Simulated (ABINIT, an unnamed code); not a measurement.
# CsH (Fm-3m): the gap against temperature, part 3 of 5

How much does zero-point motion change the gap of CsH (Fm-3m)?

ABINIT 10.8.3; DFT LDA, scalar-relativistic, plane waves, PseudoDojo norm-conserving pseudopotentials.

So far. Step 7 (Dispersion): All branches are real along the path. Step 8 (Density of states): At 300 K the heat capacity has reached 78 % of the Dulong-Petit value. The relaxed cell has a = 6.095 Å (conventional setting).

The database entry behind the starting cell differs from later determinations by our own check (0.1 to 0.3 % short, probably kX units), so it need not match the best structure at ambient conditions.

## Step 9: Modes with the sum rule

anaddb reads the merged derivatives, imposes the acoustic sum rule and charge neutrality, and adds the LO-TO term along chosen directions.

File anaddb.abi:

```
ddb_filepath "gamma_DDB"
output_file "anaddb.abo"
outdata_prefix "anaddb"
asr 1
chneut 1
enunit 2
eivec 1
nph1l 1
qph1l 0.0 0.0 0.0 1.0
dieflag 1
nph2l 3
qph2l 
    1.0 0.0 0.0 0.0
    0.0 0.0 1.0 0.0
    1.0 1.0 1.0 0.0
```

File mrgddb.in:

```
gamma_DDB
merged
2
dfpt_gammao_DS2_DDB
gso_DDB
```

The run is started by

```
$ mrgddb < mrgddb.in > mrgddb.log
$ OMP_NUM_THREADS=1 anaddb anaddb.abi > anaddb.log
```

Numbers of over 12 decimals in the logs are rounded to 6 here.

anaddb.abo, the main output file:

```text
[banners, grids, parts of the stress and lines that vanish by symmetry left out]
-outvars_anaddb: echo values of input variables ----------------------

 Flags :
[...]
Dielectric Tensor and Effective Charges
[...]
Effective charge tensors after
[...]
Phonon wavevector (reduced coordinates) :  0.00000  0.00000  0.00000
 Phonon energies in Hartree :
[...]
Phonon energies in meV     :
-  0.000000E+00  0.000000E+00  0.000000E+00  5.606488E+01  5.606488E+01
-  5.606488E+01
 Phonon frequencies in cm-1    :
-  0.000000E+00  0.000000E+00  0.000000E+00  4.521938E+02  4.521938E+02
-  4.521938E+02
 Phonon frequencies in Thz     :
-  0.000000E+00  0.000000E+00  0.000000E+00  1.355643E+01  1.355643E+01
-  1.355643E+01
 Phonon energies in Kelvin  :
-  0.000000E+00  0.000000E+00  0.000000E+00  6.506060E+02  6.506060E+02
-  6.506060E+02
[...]
-  1  0.00000000E+00  0.00000000E+00  2.02398818E-03
-     0.00000000E+00  0.00000000E+00  0.00000000E+00
-  2  0.00000000E+00  0.00000000E+00  2.02399343E-03
-     0.00000000E+00  0.00000000E+00  0.00000000E+00
[...]
-  1  0.00000000E+00 -2.02398818E-03  0.00000000E+00
-     0.00000000E+00  0.00000000E+00  0.00000000E+00
-  2  0.00000000E+00 -2.02399343E-03  0.00000000E+00
-     0.00000000E+00  0.00000000E+00  0.00000000E+00
[...]
-  1  2.02398818E-03  0.00000000E+00  0.00000000E+00
-     0.00000000E+00  0.00000000E+00  0.00000000E+00
-  2  2.02399343E-03  0.00000000E+00  0.00000000E+00
-     0.00000000E+00  0.00000000E+00  0.00000000E+00
[...]
-  1  0.00000000E+00  0.00000000E+00 -1.76260519E-04
-     0.00000000E+00  0.00000000E+00  0.00000000E+00
-  2 -1.42435231E-06  8.80089605E-06  2.32413827E-02
-     0.00000000E+00  0.00000000E+00  0.00000000E+00
[...]
-  1  0.00000000E+00  1.76260519E-04  0.00000000E+00
-     0.00000000E+00  0.00000000E+00  0.00000000E+00
-  2 -1.49301681E-07 -2.32413827E-02  8.80088691E-06
-     0.00000000E+00  0.00000000E+00  0.00000000E+00
[...]
-  1  1.76260532E-04  0.00000000E+00  0.00000000E+00
-     0.00000000E+00  0.00000000E+00  0.00000000E+00
-  2 -2.32413843E-02  1.48762306E-07 -1.42440874E-06
-     0.00000000E+00  0.00000000E+00  0.00000000E+00
[...]
-     1          0.000000    -0.000000    -0.000002     0.000002
-     2         -0.000000     0.000002    -0.000000     0.000002
-     3         -0.000002    -0.000000     0.000000     0.000002
-     4          0.000071    -0.000441    -1.165665     1.165665
-     5          0.000007     1.165665    -0.000441     1.165665
-     6          1.165665    -0.000007     0.000071     1.165665
[...]
-   1     Real    0.0000E+00  0.0000E+00  0.0000E+00  0.0000E+00  0.0000E+00  0.0000E+00  0.0000E+00
[...]
-   2     Real    0.0000E+00  0.0000E+00  0.0000E+00  0.0000E+00  0.0000E+00  0.0000E+00  0.0000E+00
[...]
-   3     Real    0.0000E+00  0.0000E+00  0.0000E+00  0.0000E+00  0.0000E+00  0.0000E+00  0.0000E+00
[...]
-   4     Real    2.7568E-12  1.0525E-10  7.3400E-04 -1.7034E-11 -4.4983E-08  2.7795E-07  7.3400E-04
[...]
-   5     Real    3.0290E-14  7.3400E-04  1.0525E-10  4.7152E-09 -1.7855E-12 -2.7795E-07  7.3400E-04
[...]
-   6     Real    7.3400E-04  3.0072E-14  2.7570E-12 -4.6982E-09  4.4985E-08 -2.8794E-13  7.3400E-04
[...]
Phonon at Gamma, with non-analyticity in the
[...]
Phonon energies in Hartree :
[...]
Phonon energies in meV     :
-  0.000000E+00  0.000000E+00  0.000000E+00  5.606488E+01  5.606488E+01
-  8.972165E+01
 Phonon frequencies in cm-1    :
-  0.000000E+00  0.000000E+00  0.000000E+00  4.521938E+02  4.521938E+02
-  7.236539E+02
 Phonon frequencies in Thz     :
-  0.000000E+00  0.000000E+00  0.000000E+00  1.355643E+01  1.355643E+01
-  2.169460E+01
 Phonon energies in Kelvin  :
-  0.000000E+00  0.000000E+00  0.000000E+00  6.506060E+02  6.506060E+02
-  1.041176E+03
[...]
-  1  0.00000000E+00  0.00000000E+00  2.02398818E-03
-     0.00000000E+00  0.00000000E+00  0.00000000E+00
-  2  0.00000000E+00  0.00000000E+00  2.02399343E-03
-     0.00000000E+00  0.00000000E+00  0.00000000E+00
[...]
Phonon at Gamma, with non-analyticity in the
[...]
Phonon energies in Hartree :
[...]
Phonon energies in meV     :
-  0.000000E+00  0.000000E+00  0.000000E+00  5.606488E+01  5.606488E+01
-  8.972165E+01
 Phonon frequencies in cm-1    :
-  0.000000E+00  0.000000E+00  0.000000E+00  4.521938E+02  4.521938E+02
-  7.236539E+02
 Phonon frequencies in Thz     :
-  0.000000E+00  0.000000E+00  0.000000E+00  1.355643E+01  1.355643E+01
-  2.169460E+01
 Phonon energies in Kelvin  :
-  0.000000E+00  0.000000E+00  0.000000E+00  6.506060E+02  6.506060E+02
-  1.041176E+03
[...]
Phonon at Gamma, with non-analyticity in the
[...]
Phonon energies in Hartree :
[...]
Phonon energies in meV     :
-  0.000000E+00  0.000000E+00  0.000000E+00  5.606488E+01  5.606488E+01
-  8.972165E+01
 Phonon frequencies in cm-1    :
-  0.000000E+00  0.000000E+00  0.000000E+00  4.521938E+02  4.521938E+02
-  7.236539E+02
 Phonon frequencies in Thz     :
-  0.000000E+00  0.000000E+00  0.000000E+00  1.355643E+01  1.355643E+01
-  2.169460E+01
 Phonon energies in Kelvin  :
-  0.000000E+00  0.000000E+00  0.000000E+00  6.506060E+02  6.506060E+02
-  1.041176E+03
[...]
-  1  1.64137657E-05 -2.02335871E-03 -4.77314179E-05
-     0.00000000E+00  0.00000000E+00  0.00000000E+00
-  2  1.64148927E-05 -2.02336288E-03 -4.77304575E-05
-     0.00000000E+00  0.00000000E+00  0.00000000E+00
[...]
-  1  2.02388759E-03  1.61320959E-05  1.21226957E-05
-     0.00000000E+00  0.00000000E+00  0.00000000E+00
-  2  2.02389176E-03  1.61310548E-05  1.21216442E-05
-     0.00000000E+00  0.00000000E+00  0.00000000E+00
[...]
-  1  2.99885437E-05  1.06904879E-04 -1.36893423E-04
-     0.00000000E+00  0.00000000E+00  0.00000000E+00
-  2 -3.95423333E-03 -1.40962776E-02  1.80505109E-02
-     0.00000000E+00  0.00000000E+00  0.00000000E+00
[...]
-  1  1.40757015E-04 -9.63493483E-05 -4.44076670E-05
-     0.00000000E+00  0.00000000E+00  0.00000000E+00
-  2 -1.85599570E-02  1.27044450E-02  5.85551198E-03
-     0.00000000E+00  0.00000000E+00  0.00000000E+00
[...]
Direction                     Dielectric constant
[...]
0.00000   0.00000   1.00000      9.33252023
   1.00000   1.00000   1.00000      9.33252023
-
```

Numbers from this step:

- mean static dielectric constant: 9.332
- highest mode moved by the LO-TO term: 723.6 cm⁻¹

No LO-TO term; unit eigenvectors of the mass-weighted matrix, from anaddb's displacements. The modes at Γ (shares of kinetic energy by element, %):

```
mode  frequency (cm⁻¹)  symmetry  Cs %  H %
   1               0.0  acoustic    99    1
   2               0.0  acoustic    99    1
   3               0.0  acoustic    99    1
   4             452.2       T1u     1   99
   5             452.2       T1u     1   99
   6             452.2       T1u     1   99
```

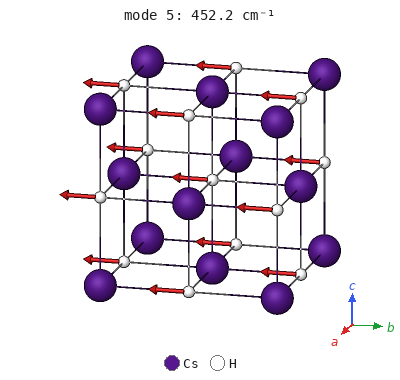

Displacement patterns of mode 5 at Γ; arrows are exaggerated. Some periodic images of atoms are drawn too.

Trace of the oscillator strength, degenerate modes summed. Lines of the infrared spectrum (strongest = 100):

```
position (cm⁻¹)  lines merged  IR intensity, relative
            452             3                     100
```

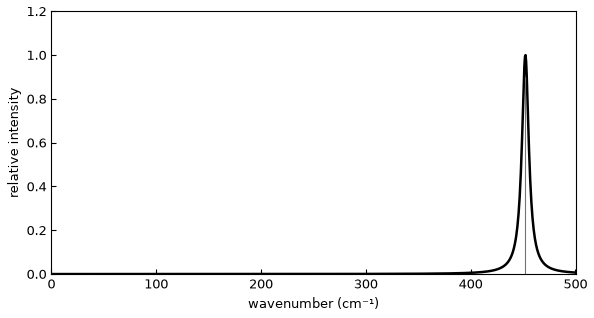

The infrared spectrum, broadened with Lorentzians of width 8 cm⁻¹; bars mark the lines.

Static dielectric tensor (ions relaxed, fixed cell):

```
9.33 0.00 0.00
0.00 9.33 0.00
0.00 0.00 9.33
```

## Step 10: Levels on a dense mesh

The self-energy needs states at k+q for every q of the fine mesh, and a few empty bands; the higher ones come from a Sternheimer equation.

File nscf.abi:

```
# bands on a dense mesh
iscf -2
getden_filepath "gso_DEN"
tolwfr 1.0d-16
nbdbuf 2
prtwf 1

# basis, mesh and filling
ecut 31.0
ngkpt 12 12 12
nshiftk 1
shiftk 0.0 0.0 0.0
istwfk *1
occopt 1
nband 13
nstep 100
diemac 9.0
prtebands 0
prtgsr 0
useylm 1

# cell and atoms
acell 8.144209105 8.144209105 8.144209105
rprim 
    -0.7071067812 0.0 0.7071067812
    0.0 0.7071067812 0.7071067812
    -0.7071067812 0.7071067812 0.0
ntypat 2
znucl 55 1
natom 2
typat 1 2
xred 
    0.0 0.0 0.0
    0.5 0.5 0.5
pp_dirpath "./pseudo"
pseudos "Cs.upf, H.upf"
```

The run is started by

```
$ OMP_NUM_THREADS=1 mpirun -n 2 abinit nscf.abi > nscf.log
```

nscf.abo, the main output file:

```text
[banners, grids, parts of the stress and lines that vanish by symmetry left out]
- input  file    -> nscf.abi
- output file    -> nscf.abo
- root for input  files -> nscfi
[...]
Symmetries : space group Fm -3 m (#225); Bravais cF (face-center cubic)
[...]
mpw =        3178          nfft =       91125          nkpt =          72
[...]
== DATASET  1 ==================================================================
[...]
cutoff_energies: {ecut:  31.0, pawecutdg:  -1.0, }
[...]
-outvars: echo values of variables after computation
            acell      8.1442091050E+00  8.1442091050E+00  8.1442091050E+00 Bohr
================================================================================
```

(Continued in part 4 of 5.)

[Host names and launcher messages were left out of these logs when they were recorded.]

[Logs are printed without paths, hosts, clocks, repeated set-up lines and the standing remarks that a program may print on its own settings, such as how far it seeks lower states.]

[Hosts, paths, dates, database ids (printed as entryN), source tags and the programs' standing remarks are cut or masked in the printed files.]
